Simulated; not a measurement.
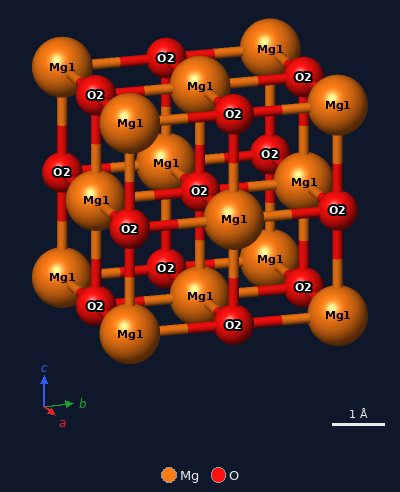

**Figure 1.** The structure as given in the input (ball-and-stick view of the cell 4 times as large as that of the calculation, set on its symmetry axes, seen slightly off an axis; atoms are numbered from 1 in the order of the input). Near neighbours in the crystal (not all of them lie inside the picture): Mg has 6 O at 2.11 Å; O has 6 Mg at 2.11 Å.

**Geometry relaxation of MgO (part 1 of 2)**

System: MgO (Fm-3m, 2 atoms in the cell).
Method: DFT PBEsol, scalar-relativistic, plane waves, PAW, no spin polarisation.

The structure derives from an entry of the Crystallography Open Database. It belongs to a series of runs on one base structure; here: relaxed at -3 GPa. Figures and captions count atoms from 1; the log counts them from 0 in places.

Input:
```yaml
crystal:
  lattice:
    - [0.0, 2.1070853429, 2.1070853429]
    - [2.1070853429, 0.0, 2.1070853429]
    - [2.1070853429, 2.1070853429, 0.0]
  atoms:
    - { symbol: Mg, position: [0.0, 0.0, 0.0] }
    - { symbol: O, position: [0.5, 0.5, 0.5] }
basis:
  ecutwfc: 420
kpoints:
  mp_grid: { grid: [10, 10, 10] }
hamiltonian:
  xc: pbesol
scf:
  occupations: { method: fixed }
output:
  forces: true
  stress: true
  eigenvalues: true
relax:
  adjacent_minimum: "off"
  f_tol: 0.001
  max_steps: 60
  cell: { stress_tol: 0.02, p_target: -3.0 }
```

Launched with:
```bash
dft run input.yaml --threads 1 --pin off --max-ram 3072MiB --backend cpu --events-out ev --progress --plain --runs-dir out
```

What the program printed:
```
Engine: dft, x86_64-unknown-linux-gnu
Pseudopotentials: kind: paw
Pseudopotential: Mg, paw, valence charge 10, recommended cutoff 420 eV (normal), Mg.paw
Pseudopotential: O, paw, valence charge 6, recommended cutoff 420 eV (normal), O.paw
Functional definition: PBEsol
  exchange = pbesol_x
  correlation = pbesol_c
Crystal: 2 atoms, lattice volume = 18.710 Å³
Basis set: ecut = 420 eV, 339 PW (Γ), exchange–correlation on 40×40×40 points (8 copies of the dense FFT grid, shifted against one another)
Bands: 12, of which v1, the nominal top of the filled ones, is band 8 counted from 1 (7 counted from 0)
Symmetry: 48 space group operations
Space group: Fm-3m (ITA 225), of the structure as read, at distance tolerance 2.7e-5 Å
k-points: 47 of 1000
Non-local potential: Mg, projectors of the file, l = 0: 3, l = 1: 2, l = 2: 1
Non-local potential: O, projectors of the file, l = 0: 2, l = 1: 2, l = 2: 1
PAW form: soft (Blöchl's): semilocal exchange-correlation on the pseudo side does not see the compensation charge
PAW frozen core: Mg, regenerated for the run's functional, and the local potential with it (the file was generated under x = pbe(κ = 0.804, μ = 0.2195149727645171), c = pbe(β = 0.06672455060314922))
PAW frozen core: O, regenerated for the run's functional, and the local potential with it (the file was generated under x = pbe(κ = 0.804, μ = 0.2195149727645171), c = pbe(β = 0.06672455060314922))
PAW one-centre angular grid: Mg, 110 points (default); XC on 64 Gauss nodes
PAW one-centre angular grid: O, 110 points (default); XC on 64 Gauss nodes
Initial density: superposition of atomic densities (neutral atoms: chi_scale 0, normalization atom), corrected by the library's trained network
Initial wavefunctions: pseudopotential atomic-orbital guess
Functional: x = pbesol(κ = 0.804, μ = 0.12345679012345678), c = pbesol(β = 0.046)
SCF iter   1: F=—  HF=-2475.881017 eV  |F-HF|=—  |Δ(HF+E_count)|=         —  Δρ=1.46e-2  dr2=3.17e-2  ethr=1.77e-3  ⟨swp⟩=4.6  Hψ=2941  notcnv=0  defer=84
preconditioner: auto → none  [insulator: Δε(μ)=4.494 eV  Ē_g=18.274 eV  n_scr=8 (ndim 8)  ℏωp=24.3 eV  f_vac=0.000  ε∞_Penn≈2.8]
SCF iter   2: F=—  HF=-2475.873305 eV  |F-HF|=—  |Δ(HF+E_count)|=   7.71e-3  Δρ=6.95e-3  dr2=5.91e-3  ethr=1.98e-4  ⟨swp⟩=2.1  Hψ=1156  notcnv=0  defer=92
SCF iter   3: F=—  HF=-2475.871437 eV  |F-HF|=—  |Δ(HF+E_count)|=   1.87e-3  Δρ=8.59e-4  dr2=7.02e-5  ethr=3.69e-5  ⟨swp⟩=2.0  Hψ=794  notcnv=0  defer=92
SCF iter   4: F=—  HF=-2475.871403 eV  |F-HF|=—  |Δ(HF+E_count)|=   3.35e-5  Δρ=1.38e-4  dr2=1.64e-6  ethr=4.39e-7  ⟨swp⟩=2.0  Hψ=777  notcnv=0  defer=71
iter 5 did not close the SCF: its close was put off for the readings that it lacked (scf_convergence_deferred on its scf_iter line)
SCF iter   5: F=-2475.871404 eV  HF=-2475.871405 eV  |F-HF|=3.95e-8  |Δ(HF+E_count)|=   1.08e-6  Δρ=2.03e-5  dr2=3.00e-8  ethr=1.03e-8  ⟨swp⟩=2.4  Hψ=821  notcnv=0  defer=61
SCF iter   6: F=-2475.871405 eV  HF=-2475.871405 eV  |F-HF|=3.65e-10  |Δ(HF+E_count)|=   1.96e-8  Δρ=2.57e-6  dr2=3.37e-10  ethr=1.88e-10  ⟨swp⟩=4.9  Hψ=2750  notcnv=0
SCF 1 converged in 6 iterations: F = -2475.871405 eV  dr2 = 3.37e-10
  greatest PAW one-centre occupation: 1.000 electrons in one spin orbital (limit 2), on the Mg atom at site 0 (counted from 0), in its partial waves of l = 0
relax step   1: F+E_penalty+E_count = -2475.87140451 eV  Δ(F+E_penalty+E_count) = +0.000e0 eV  max|allowed force component| = 1.173e-29 eV/Å  Δτ_max = 0.0000 Å  P = -0.006 GPa  Ω = 18.710 Å³  (6 SCF iters, dr2 threshold 1.00e-7 eV, accepted)
Crystal: 2 atoms, lattice volume = 18.859 Å³
Initial density: handed on by an earlier stage of this run
Initial wavefunctions: those handed on with the density
iter 1 solved again at ethr=5.79e-7 eV; its pass at ethr=3.10e-3 eV (dr2=9.26e-5 eV) is discarded
SCF iter   1: F=—  HF=-2475.870221 eV  |F-HF|=—  |Δ(HF+E_count)|=         —  Δρ=7.76e-4  dr2=8.75e-5  ethr=5.79e-7  ⟨swp⟩=2.1  Hψ=3314  notcnv=0  defer=31
preconditioner: auto → none  [insulator: Δε(μ)=4.540 eV  Ē_g=18.289 eV  n_scr=8 (ndim 8)  ℏωp=24.2 eV  f_vac=0.000  ε∞_Penn≈2.7]
SCF iter   2: F=—  HF=-2475.870190 eV  |F-HF|=—  |Δ(HF+E_count)|=   3.14e-5  Δρ=3.68e-4  dr2=1.60e-5  ethr=5.47e-7  ⟨swp⟩=2.0  Hψ=813  notcnv=0  defer=53
SCF iter   3: F=—  HF=-2475.870186 eV  |F-HF|=—  |Δ(HF+E_count)|=   3.50e-6  Δρ=1.26e-4  dr2=1.76e-6  ethr=1.00e-7  ⟨swp⟩=2.0  Hψ=695  notcnv=0  defer=31
SCF iter   4: F=-2475.870187 eV  HF=-2475.870187 eV  |F-HF|=4.47e-8  |Δ(HF+E_count)|=   6.03e-7  Δρ=3.04e-5  dr2=9.69e-8  ethr=1.25e-9  ⟨swp⟩=5.0  Hψ=3062  notcnv=0
SCF 2 converged in 4 iterations: F = -2475.870187 eV  dr2 = 9.69e-8
relax step   2: F+E_penalty+E_count = -2475.87018698 eV  Δ(F+E_penalty+E_count) = +1.218e-3 eV  max|allowed force component| = 6.722e-30 eV/Å  Δτ_max = 0.0000 Å  P = -1.297 GPa  Ω = 18.859 Å³  energy of the carried Pulay correction = -6.091e-4 eV  (4 SCF iters, dr2 threshold 2.00e-7 eV, accepted)
Crystal: 2 atoms, lattice volume = 19.059 Å³
iter 1 solved again at ethr=1.03e-6 eV; its pass at ethr=3.10e-3 eV (dr2=1.65e-4 eV) is discarded
SCF iter   1: F=—  HF=-2475.866758 eV  |F-HF|=—  |Δ(HF+E_count)|=         —  Δρ=1.03e-3  dr2=1.55e-4  ethr=1.03e-6  ⟨swp⟩=2.1  Hψ=3354  notcnv=0  defer=62
preconditioner: auto → none  [insulator: Δε(μ)=4.440 eV  Ē_g=18.169 eV  n_scr=8 (ndim 8)  ℏωp=24.1 eV  f_vac=0.000  ε∞_Penn≈2.8]
SCF iter   2: F=—  HF=-2475.866715 eV  |F-HF|=—  |Δ(HF+E_count)|=   4.33e-5  Δρ=4.93e-4  dr2=2.88e-5  ethr=9.67e-7  ⟨swp⟩=2.0  Hψ=828  notcnv=0  defer=74
SCF iter   3: F=—  HF=-2475.866709 eV  |F-HF|=—  |Δ(HF+E_count)|=   5.80e-6  Δρ=1.78e-4  dr2=3.58e-6  ethr=1.80e-7  ⟨swp⟩=2.0  Hψ=695  notcnv=0  defer=61
SCF iter   4: F=—  HF=-2475.866710 eV  |F-HF|=—  |Δ(HF+E_count)|=   1.16e-6  Δρ=4.66e-5  dr2=2.39e-7  ethr=2.24e-8  ⟨swp⟩=2.0  Hψ=745  notcnv=0  defer=64
SCF iter   5: F=-2475.866710 eV  HF=-2475.866710 eV  |F-HF|=2.05e-9  |Δ(HF+E_count)|=   1.16e-7  Δρ=5.81e-6  dr2=3.89e-9  ethr=1.25e-9  ⟨swp⟩=6.3  Hψ=2798  notcnv=0
SCF 3 converged in 5 iterations: F = -2475.866710 eV  dr2 = 3.89e-9
relax step   3: F+E_penalty+E_count = -2475.86671028 eV  Δ(F+E_penalty+E_count) = +3.477e-3 eV  max|allowed force component| = 8.447e-30 eV/Å  Δτ_max = 0.0000 Å  P = -2.960 GPa  Ω = 19.059 Å³  energy of the carried Pulay correction = -1.421e-3 eV  (5 SCF iters, dr2 threshold 2.00e-7 eV, accepted)
Crystal: 2 atoms, lattice volume = 19.064 Å³
iter 1 solved again at ethr=7.18e-10 eV; its pass at ethr=3.10e-3 eV (dr2=1.15e-7 eV) is discarded
SCF iter   1: F=—  HF=-2475.866615 eV  |F-HF|=—  |Δ(HF+E_count)|=         —  Δρ=2.73e-5  dr2=1.12e-7  ethr=7.18e-10  ⟨swp⟩=2.1  Hψ=3237  notcnv=0
preconditioner: auto → none  [insulator: Δε(μ)=4.442 eV  Ē_g=18.170 eV  n_scr=8 (ndim 8)  ℏωp=24.1 eV  f_vac=0.000  ε∞_Penn≈2.8]
SCF iter   2: F=—  HF=-2475.866600 eV  |F-HF|=—  |Δ(HF+E_count)|=   1.49e-5  Δρ=1.46e-5  dr2=2.32e-8  ethr=6.99e-10  ⟨swp⟩=2.3  Hψ=906  notcnv=0
SCF iter   3: F=—  HF=-2475.866600 eV  |F-HF|=—  |Δ(HF+E_count)|=   2.22e-9  Δρ=5.94e-6  dr2=4.22e-9  ethr=1.45e-10  ⟨swp⟩=2.1  Hψ=709  notcnv=0
SCF iter   4: F=-2475.866600 eV  HF=-2475.866600 eV  |F-HF|=5.82e-11  |Δ(HF+E_count)|=   1.48e-9  Δρ=2.43e-6  dr2=8.00e-10  ethr=2.49e-11  ⟨swp⟩=4.9  Hψ=2329  notcnv=0
SCF 4 converged in 4 iterations: F = -2475.866600 eV  dr2 = 8.00e-10
relax step   4: F+E_penalty+E_count = -2475.86660050 eV  Δ(F+E_penalty+E_count) = +1.098e-4 eV  max|allowed force component| = 4.996e-30 eV/Å  Δτ_max = 0.0000 Å  P = -2.999 GPa  Ω = 19.064 Å³  energy of the carried Pulay correction = -1.440e-3 eV  (4 SCF iters, dr2 threshold 3.98e-9 eV, accepted)
Basis set: ecut = 420 eV, 339 PW (Γ), exchange–correlation on 48×48×48 points (8 copies of the dense FFT grid, shifted against one another)
Initial wavefunctions: pseudopotential atomic-orbital guess (no wavefunctions were taken with the density)
iter 1 solved again at ethr=5.69e-8 eV; its pass at ethr=3.10e-3 eV (dr2=9.10e-6 eV) is discarded
SCF iter   1: F=—  HF=-2475.868189 eV  |F-HF|=—  |Δ(HF+E_count)|=         —  Δρ=2.83e-4  dr2=1.13e-6  ethr=5.69e-8  ⟨swp⟩=3.2  Hψ=4545  notcnv=0  defer=90
SCF iter   2: F=—  HF=-2475.868198 eV  |F-HF|=—  |Δ(HF+E_count)|=   8.92e-6  Δρ=1.37e-4  dr2=3.93e-7  ethr=7.03e-9  ⟨swp⟩=2.0  Hψ=749  notcnv=0  defer=69
SCF iter   3: F=—  HF=-2475.868202 eV  |F-HF|=—  |Δ(HF+E_count)|=   3.96e-6  Δρ=6.33e-5  dr2=7.35e-8  ethr=2.46e-9  ⟨swp⟩=2.0  Hψ=676  notcnv=0  defer=69
SCF iter   4: F=—  HF=-2475.868203 eV  |F-HF|=—  |Δ(HF+E_count)|=   9.67e-7  Δρ=3.06e-6  dr2=3.57e-10  ethr=4.59e-10  ⟨swp⟩=2.0  Hψ=752  notcnv=0  defer=69
SCF iter   5: F=—  HF=-2475.868203 eV  |F-HF|=—  |Δ(HF+E_count)|=   1.77e-9  Δρ=4.36e-7  dr2=1.40e-11  ethr=2.23e-12  ⟨swp⟩=2.0  Hψ=842  notcnv=0  defer=69
SCF iter   6: F=-2475.868203 eV  HF=-2475.868203 eV  |F-HF|=9.09e-13  |Δ(HF+E_count)|=  1.05e-11  Δρ=1.16e-7  dr2=1.29e-12  ethr=1.00e-12  ⟨swp⟩=7.1  Hψ=2836  notcnv=0
SCF 5 converged in 6 iterations: F = -2475.868203 eV  dr2 = 1.29e-12
relax step   5: F+E_penalty+E_count = -2475.86820261 eV  Δ(F+E_penalty+E_count) = -1.602e-3 eV  max|allowed force component| = 2.104e-30 eV/Å  Δτ_max = 0.0000 Å  P = -2.837 GPa  Ω = 19.064 Å³  stress off target by 1.63e-1 GPa  SCF on the basis re-selected at this cell (its energy is not comparable with the rows above)  (6 SCF iters)
basis re-selected at this cell: Δ(F+E_penalty+E_count) = -1.602e-3 eV, ΔP = +0.162 GPa vs the last step (what re-selecting the basis moved, of the pressure what is left beyond the Pulay correction that the steps carried, after the strain that the cell walked since its last selection, with what the two solves' SCF thresholds leave and, on support functions, any second-order correction that the steps lacked; it is no measure of the basis error at this ecutwfc). The dense FFT grid was sized anew with the basis: this SCF ran on 24×24×24 points, the steps before it on 20×20×20, so part of this shift can come from that change (see relax.cell in the input reference). This SCF's stress stands 1.63e-1 GPa from its target on what of the cell is left free (relax.cell.stress_tol is 2.00e-2 GPa) and its largest allowed force component is 2.10e-30 eV/Å (relax.f_tol is 1.00e-3 eV/Å): not within both, so this SCF does not close the relaxation
Crystal: 2 atoms, lattice volume = 19.084 Å³
iter 1 solved again at ethr=9.36e-9 eV; its pass at ethr=3.10e-3 eV (dr2=1.50e-6 eV) is discarded
SCF iter   1: F=—  HF=-2475.867756 eV  |F-HF|=—  |Δ(HF+E_count)|=         —  Δρ=9.85e-5  dr2=1.43e-6  ethr=9.36e-9  ⟨swp⟩=2.2  Hψ=3288  notcnv=0
preconditioner: auto → none  [insulator: Δε(μ)=4.431 eV  Ē_g=18.158 eV  n_scr=8 (ndim 8)  ℏωp=24.0 eV  f_vac=0.000  ε∞_Penn≈2.8]
SCF iter   2: F=—  HF=-2475.867753 eV  |F-HF|=—  |Δ(HF+E_count)|=   2.55e-6  Δρ=4.65e-5  dr2=2.59e-7  ethr=8.92e-9  ⟨swp⟩=2.0  Hψ=749  notcnv=0
SCF iter   3: F=-2475.867753 eV  HF=-2475.867753 eV  |F-HF|=5.06e-9  |Δ(HF+E_count)|=   5.43e-8  Δρ=1.66e-5  dr2=3.19e-8  ethr=4.14e-10  ⟨swp⟩=5.1  Hψ=2718  notcnv=0
SCF 6 converged in 3 iterations: F = -2475.867753 eV  dr2 = 3.19e-8
```

Run time: a run of the PBEsol cell relaxation behind this (2 atoms in its input) took 7.9 s of wall time on one thread of Intel Xeon Platinum 8259CL (Skylake/Cascade Lake), with a peak memory of 0.33 GiB. The host was shared, and the program was a development build.
